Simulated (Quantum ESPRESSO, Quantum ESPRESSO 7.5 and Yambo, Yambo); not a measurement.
# Quasiparticle gap of InSe (GaSe-type monolayer) in Yambo

Aim: the G0W0 gap of InSe (GaSe-type monolayer) on PBE, step by step.

Program: Quantum ESPRESSO 7.5 and Yambo 5.3.0. Level of theory: PBE and many-body steps on it, plane waves. Results are calculated unless marked as measured.

**Experimental background.**

- Gap 2.84 ± 0.05 eV: optical, A exciton (c-v at Gamma) from PL; photoluminescence; 300 K; monolayer (exfoliated monolayer) (“Indirect to direct gap crossover in two-dimensional InSe revealed by ARPES”, 2019, arxiv:1901.06943).

## (1) Set-up

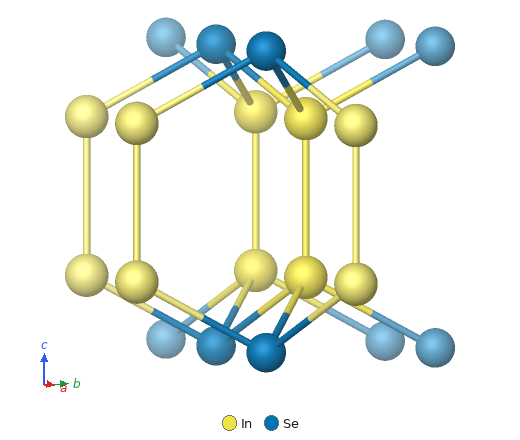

The starting structure, seen from the side, with the c axis up (indium yellow, selenium blue). 2×1×1 cells are drawn. Some periodic images of atoms are drawn too.

The cell holds 4 atoms: 2 In and 2 Se. Cell: a = 4.088 Å, b = 4.088 Å, c = 19.000 Å, α = 90.0°, β = 90.0°, γ = 120.0°. Vacuum lies along c.

The structure was relaxed with PBE. The runs that relaxed it are not among those shown.

## (2) Ground state

This step: Quantum ESPRESSO 7.5; DFT, PBE, plane waves, norm-conserving pseudopotentials.

The ground-state density comes first.

The input, pw.in:

```
&control
  calculation = 'scf'
  prefix = 'x'
  outdir = 'o'
  pseudo_dir = 'pseudo'
/
&system
  ibrav = 0
  nat = 4
  ntyp = 2
  ecutwfc = 104.0
  nbnd = 51
  force_symmorphic = .true.
/
&electrons
  conv_thr = 1e-10
  electron_maxstep = 80
  mixing_beta = 0.5
/
ATOMIC_SPECIES
  In 114.82 In.upf
  Se 78.971 Se.upf
CELL_PARAMETERS angstrom
  4.0881429061 -0.0000000000 0.0000000000
  -2.0440714530 3.5404356110 0.0000000000
  0.0000000000 0.0000000000 19.0000000000
ATOMIC_POSITIONS crystal
  In 0.3333333333 0.6666666667 0.5743530560
  In 0.3333333333 0.6666666667 0.4256469440
  Se 0.6666666667 0.3333333333 0.6413632607
  Se 0.6666666667 0.3333333333 0.3586367393
K_POINTS automatic
  9 9 1 0 0 0
```

Started as:

```
OMP_NUM_THREADS=1 mpirun -n 4 pw.x -nk 4 -in pw.in > pw.out
```

What it wrote:

```text
Program PWSCF v.7.5 starts

     This program is part of the open-source Quantum ESPRESSO suite
     for quantum simulation of materials; please cite
         "P. Giannozzi et al., J. Phys.:Condens. Matter 21 395502 (2009);
         "P. Giannozzi et al., J. Phys.:Condens. Matter 29 465901 (2017);
         "P. Giannozzi et al., J. Chem. Phys. 152 154105 (2020);
     in publications or presentations arising from this work. More details at
     Message from routine setup:
     using ibrav=0 with symmetry is DISCOURAGED, use correct ibrav instead

     G-vector sticks info

     bravais-lattice index     =            0
     lattice parameter (alat)  =       7.7255  a.u.
     unit-cell volume          =    1855.8077 (a.u.)^3
     number of atoms/cell      =            4
     number of atomic types    =            2
     number of electrons       =        90.00
     number of Kohn-Sham states=           51
     kinetic-energy cutoff     =     104.0000  Ry
     charge density cutoff     =     416.0000  Ry
     scf convergence threshold =      1.0E-10
     mixing beta               =       0.5000
     number of iterations used =            8  plain     mixing
     Exchange-correlation= PBE
                           (   1   4   3   4   0   0   0)

     celldm(1)=   7.725470  celldm(2)=   0.000000  celldm(3)=   0.000000
     celldm(4)=   0.000000  celldm(5)=   0.000000  celldm(6)=   0.000000

     crystal axes: (cart. coord. in units of alat)
               a(1) = (   1.000000  -0.000000   0.000000 )
               a(2) = (  -0.500000   0.866025   0.000000 )
               a(3) = (   0.000000   0.000000   4.647587 )

     reciprocal axes: (cart. coord. in units 2 pi/alat)
               b(1) = (  1.000000  0.577350 -0.000000 )
               b(2) = (  0.000000  1.154701 -0.000000 )
               b(3) = ( -0.000000 -0.000000  0.215165 )
     Pseudo is Norm-conserving + core correction, Zval = 21.0
     Generated using ONCVPSP code by D. R. Hamann
     Using radial grid of 1964 points,  6 beta functions with:
     Pseudo is Norm-conserving + core correction, Zval = 24.0
     Generated using ONCVPSP code by D. R. Hamann
     Using radial grid of 1214 points,  6 beta functions with:
     In               21.00   114.82000     In( 1.00)
     Se               24.00    78.97100     Se( 1.00)

     12 Sym. Ops. (no inversion) found

   Cartesian axes

     site n.     atom                  positions (alat units)
         1        In     tau(   1) = (  -0.0000000   0.5773503   2.6693558  )
         2        In     tau(   2) = (  -0.0000000   0.5773503   1.9782312  )
         3        Se     tau(   3) = (   0.5000000   0.2886751   2.9807916  )
         4        Se     tau(   4) = (   0.5000000   0.2886751   1.6667955  )

     number of k points=    12
                       cart. coord. in units 2pi/alat
        k(    1) = (   0.0000000   0.0000000   0.0000000), wk =   0.0246914
        k(    2) = (   0.0000000   0.1283001   0.0000000), wk =   0.1481481
        k(    3) = (   0.0000000   0.2566001   0.0000000), wk =   0.1481481
        k(    4) = (   0.0000000   0.3849002   0.0000000), wk =   0.1481481
        k(    5) = (   0.0000000   0.5132002   0.0000000), wk =   0.1481481
        k(    6) = (   0.1111111   0.1924501   0.0000000), wk =   0.1481481
        k(    7) = (   0.1111111   0.3207501   0.0000000), wk =   0.2962963
        k(    8) = (   0.1111111   0.4490502   0.0000000), wk =   0.2962963
        k(    9) = (   0.1111111   0.5773503   0.0000000), wk =   0.1481481
        k(   10) = (   0.2222222   0.3849002   0.0000000), wk =   0.1481481
        k(   11) = (   0.2222222   0.5132002   0.0000000), wk =   0.2962963
        k(   12) = (   0.3333333   0.5773503   0.0000000), wk =   0.0493827

     Dense  grid:   265847 G-vectors     FFT dimensions: (  54,  54, 240)

     Initial potential from superposition of free atoms

     starting charge      89.9921, renormalised to      90.0000
     Starting wfcs are   52 randomized atomic wfcs

     per-process dynamical memory:   255.4 Mb

     Self-consistent Calculation

     iteration #  1     ecut=   104.00 Ry     beta= 0.50

     Threshold (ethr) on eigenvalues was too large:
     Diagonalizing with lowered threshold

     total energy              =   -2150.93650023 Ry
     estimated scf accuracy    <       0.14788472 Ry

     iteration #  2     ecut=   104.00 Ry     beta= 0.50

     total energy              =   -2150.94909421 Ry
     estimated scf accuracy    <       0.15465326 Ry

     iteration #  3     ecut=   104.00 Ry     beta= 0.50

     total energy              =   -2150.98030364 Ry
     estimated scf accuracy    <       0.01344381 Ry

     iteration #  4     ecut=   104.00 Ry     beta= 0.50

     total energy              =   -2150.98188411 Ry
     estimated scf accuracy    <       0.00077521 Ry

     iteration #  5     ecut=   104.00 Ry     beta= 0.50

     total energy              =   -2150.98194050 Ry
     estimated scf accuracy    <       0.00005484 Ry

     iteration #  6     ecut=   104.00 Ry     beta= 0.50

     total energy              =   -2150.98194998 Ry
     estimated scf accuracy    <       0.00000209 Ry

     iteration #  7     ecut=   104.00 Ry     beta= 0.50

     total energy              =   -2150.98195033 Ry
     estimated scf accuracy    <       0.00000022 Ry

     iteration #  8     ecut=   104.00 Ry     beta= 0.50

     total energy              =   -2150.98195040 Ry
     estimated scf accuracy    <       0.00000003 Ry

     iteration #  9     ecut=   104.00 Ry     beta= 0.50

     total energy              =   -2150.98195040 Ry
     estimated scf accuracy    <          6.0E-10 Ry

     iteration # 10     ecut=   104.00 Ry     beta= 0.50

     total energy              =   -2150.98195040 Ry
     estimated scf accuracy    <          1.6E-10 Ry

     iteration # 11     ecut=   104.00 Ry     beta= 0.50

     End of self-consistent calculation

          k = 0.0000 0.0000 0.0000 ( 33321 PWs)   bands (ev):

  -206.9682-206.9682-146.4599-146.4599-146.4599-146.4599-146.4154-146.4154
  -114.6454-114.6441 -73.1301 -73.1301 -73.1285 -73.1285 -73.1046 -73.0846
   -46.6416 -46.6416 -46.6416 -46.6416 -46.5982 -46.5982 -46.5982 -46.5982
   -46.5832 -46.5832 -13.9581 -13.7851 -13.7851 -13.7085 -13.7085 -13.7018
   -13.7018 -13.5410 -13.5410 -13.5069 -12.3680 -12.2495  -5.1580  -2.9112
    -0.4973  -0.4973  -0.4250  -0.4250   0.0337   1.4910   2.7064   4.9689
     4.9689   5.1706   5.5592

          k = 0.0000 0.1283 0.0000 ( 33301 PWs)   bands (ev):

  -206.9682-206.9682-146.4599-146.4599-146.4599-146.4599-146.4154-146.4154
  -114.6454-114.6441 -73.1301 -73.1301 -73.1286 -73.1285 -73.1046 -73.0846
   -46.6416 -46.6416 -46.6416 -46.6416 -46.5983 -46.5983 -46.5982 -46.5982
   -46.5832 -46.5832 -13.9574 -13.8186 -13.7837 -13.7472 -13.7046 -13.7011
   -13.6964 -13.5634 -13.5419 -13.4744 -12.2579 -12.1451  -5.1076  -2.9722
    -1.1195  -0.9972  -0.6378  -0.5494   0.0975   2.0506   3.2708   4.3874
     5.0875   5.3350   5.5108

          k = 0.0000 0.2566 0.0000 ( 33270 PWs)   bands (ev):

  -206.9682-206.9682-146.4599-146.4599-146.4599-146.4599-146.4154-146.4154
  -114.6454-114.6441 -73.1301 -73.1301 -73.1286 -73.1286 -73.1046 -73.0846
   -46.6416 -46.6416 -46.6415 -46.6415 -46.5983 -46.5983 -46.5982 -46.5982
   -46.5831 -46.5831 -13.9665 -13.8797 -13.8295 -13.7818 -13.7115 -13.6823
   -13.6807 -13.5807 -13.5441 -13.4364 -11.9767 -11.8775  -5.0329  -3.3576
    -2.0365  -1.5669  -0.9571  -0.8354   0.0525   2.6078   3.0993   4.6212
     4.9706   5.2614   5.7235

          k = 0.0000 0.3849 0.0000 ( 33214 PWs)   bands (ev):

     [... further k-points ...]

     highest occupied, lowest unoccupied level (ev):     0.0975    1.4910

!    total energy              =   -2150.98195040 Ry
     estimated scf accuracy    <          4.6E-11 Ry

     The total energy is the sum of the following terms:
     one-electron contribution =   -6037.24122280 Ry
     hartree contribution      =    2941.32539929 Ry
     xc contribution           =    -227.59279026 Ry
     ewald contribution        =    1172.52666337 Ry

     convergence has been achieved in  11 iterations

     XML data file, charge density, pseudopotentials, collected wavefunctions

=------------------------------------------------------------------------------=
   JOB DONE.
=------------------------------------------------------------------------------=
```

Wall time 2.3 min (4 MPI ranks of Arm Neoverse V1, shared host); peak memory 1.7 GiB; 9.2 min of CPU time.

Numbers from this step:

- total energy: -29265.6003 eV
- gap: 1.393 eV
- k of the valence top: 0, 0.1111, 0
- k of the conduction bottom: 0, 0, 0
- least direct gap: 1.457 eV

The gap is indirect, with the least direct gap 0.06 eV higher.

## (3) Empty states on the mesh, 6×6×1 mesh, 123 bands

The sums over transitions need many empty states on a uniform mesh; this step solves for them.

Changes to pw.in since step 2:

```diff
@@ -1,3 +1,3 @@
 &control
-  calculation = 'scf'
+  calculation = 'nscf'
   prefix = 'x'
@@ -11,3 +11,3 @@
   ecutwfc = 104.0
-  nbnd = 51
+  nbnd = 123
   force_symmorphic = .true.
@@ -15,5 +15,6 @@
 &electrons
-  conv_thr = 1e-10
+  conv_thr = 1e-9
   electron_maxstep = 80
-  mixing_beta = 0.5
+  diago_full_acc = .true.
+  diago_thr_init = 5e-6
 /
@@ -32,2 +33,2 @@
 K_POINTS automatic
-  9 9 1 0 0 0
+  6 6 1 0 0 0
```

What it wrote:

```text
[banner, memory and clock lines left out]
Program PWSCF v.7.5 starts

     Atomic positions and unit cell read from directory:
     o/x.save/

     Message from routine setup:
     using ibrav=0 with symmetry is DISCOURAGED, use correct ibrav instead

     G-vector sticks info

     bravais-lattice index     =            0
     lattice parameter (alat)  =       7.7255  a.u.
     unit-cell volume          =    1855.8077 (a.u.)^3
     number of atoms/cell      =            4
     number of atomic types    =            2
     number of electrons       =        90.00
     number of Kohn-Sham states=          123
     kinetic-energy cutoff     =     104.0000  Ry
     charge density cutoff     =     416.0000  Ry
     Exchange-correlation= PBE
                           (   1   4   3   4   0   0   0)

     celldm(1)=   7.725470  celldm(2)=   0.000000  celldm(3)=   0.000000
     celldm(4)=   0.000000  celldm(5)=   0.000000  celldm(6)=   0.000000

     crystal axes: (cart. coord. in units of alat)
               a(1) = (   1.000000  -0.000000   0.000000 )
               a(2) = (  -0.500000   0.866025   0.000000 )
               a(3) = (   0.000000   0.000000   4.647587 )

     reciprocal axes: (cart. coord. in units 2 pi/alat)
               b(1) = (  1.000000  0.577350 -0.000000 )
               b(2) = (  0.000000  1.154701 -0.000000 )
               b(3) = ( -0.000000 -0.000000  0.215165 )
     Pseudo is Norm-conserving + core correction, Zval = 21.0
     Generated using ONCVPSP code by D. R. Hamann
     Using radial grid of 1964 points,  6 beta functions with:
     Pseudo is Norm-conserving + core correction, Zval = 24.0
     Generated using ONCVPSP code by D. R. Hamann
     Using radial grid of 1214 points,  6 beta functions with:
     In               21.00   114.82000     In( 1.00)
     Se               24.00    78.97100     Se( 1.00)

     12 Sym. Ops. (no inversion) found

   Cartesian axes

     site n.     atom                  positions (alat units)
         1        In     tau(   1) = (  -0.0000000   0.5773503   2.6693558  )
         2        In     tau(   2) = (  -0.0000000   0.5773503   1.9782312  )
         3        Se     tau(   3) = (   0.5000000   0.2886751   2.9807916  )
         4        Se     tau(   4) = (   0.5000000   0.2886751   1.6667955  )

     number of k points=     7
                       cart. coord. in units 2pi/alat
        k(    1) = (   0.0000000   0.0000000   0.0000000), wk =   0.0555556
        k(    2) = (   0.0000000   0.1924501   0.0000000), wk =   0.3333333
        k(    3) = (   0.0000000   0.3849002   0.0000000), wk =   0.3333333
        k(    4) = (   0.0000000  -0.5773503   0.0000000), wk =   0.1666667
        k(    5) = (   0.1666667   0.2886751   0.0000000), wk =   0.3333333
        k(    6) = (   0.1666667   0.4811252   0.0000000), wk =   0.6666667
        k(    7) = (   0.3333333   0.5773503   0.0000000), wk =   0.1111111

     Dense  grid:   265847 G-vectors     FFT dimensions: (  54,  54, 240)

     The potential is recalculated from file :
     o/x.save/charge-density

     Starting wfcs are   52 randomized atomic wfcs +   71 random wfcs

     Band Structure Calculation

     End of band structure calculation

          k = 0.0000 0.0000 0.0000 ( 33321 PWs)   bands (ev):

  -206.9681-206.9681-146.4599-146.4599-146.4599-146.4599-146.4154-146.4154
  -114.6453-114.6441 -73.1300 -73.1300 -73.1285 -73.1285 -73.1046 -73.0845
   -46.6416 -46.6416 -46.6416 -46.6416 -46.5982 -46.5982 -46.5982 -46.5982
   -46.5832 -46.5832 -13.9580 -13.7851 -13.7851 -13.7084 -13.7084 -13.7017
   -13.7017 -13.5410 -13.5410 -13.5068 -12.3680 -12.2495  -5.1579  -2.9112
[...]
[... 4 further rows ...]
[...]
25.9217  25.9217  26.2360

          k = 0.0000 0.1925 0.0000 ( 33308 PWs)   bands (ev):

  -206.9681-206.9681-146.4599-146.4599-146.4599-146.4599-146.4154-146.4154
  -114.6453-114.6441 -73.1300 -73.1300 -73.1285 -73.1285 -73.1046 -73.0845
[...]
[... 4 further rows ...]
[...]
25.1968  25.2276  25.7029

          k = 0.0000 0.3849 0.0000 ( 33214 PWs)   bands (ev):

  -206.9681-206.9681-146.4599-146.4599-146.4599-146.4599-146.4154-146.4154
  -114.6453-114.6441 -73.1301 -73.1300 -73.1286 -73.1285 -73.1046 -73.0845
[...]
14.5413  14.6129  14.8276  15.0727  15.1842  15.8015  15.8307  16.2763
     [... 4 further rows ...]
    24.0250  24.3545  24.7257  24.7568  24.8137  24.9434  25.2565  25.5577
    25.8579  26.0430  26.3640

          k = 0.0000-0.5774 0.0000 ( 33210 PWs)   bands (ev):

     [... further k-points ...]

     highest occupied, lowest unoccupied level (ev):     0.0990    1.4910

     XML data file, pseudopotentials, collected wavefunctions
```

Wall time 95 s (4 MPI ranks); peak memory 1.9 GiB.

Numbers from this step:

```
gap                                                           : 1.392 eV
k of the valence top                                          : 0, 0.1667, 0
k of the conduction bottom                                    : 0, 0, 0
least direct gap                                              : 1.457 eV
k points computed                                             : 7
lowest point of the top converged band, above the valence top : 25.54 eV
```

On this mesh the gap is 1.392 eV.

(Continued in part 2 of 2.)

[Paths, hosts, dates, memory and timing lines, banners, echoed tables and standing remarks are left out of the program output.]

[Logs are printed without paths, hosts, clocks, repeated set-up lines and the standing remarks that a program may print on its own settings, such as how far it seeks lower states.]

[Runs of the session that timed out or met a known fault of the program may be left out.]

[Hosts, paths, dates, database ids (printed as entryN), source tags and the programs' standing remarks are cut or masked in the printed files.]
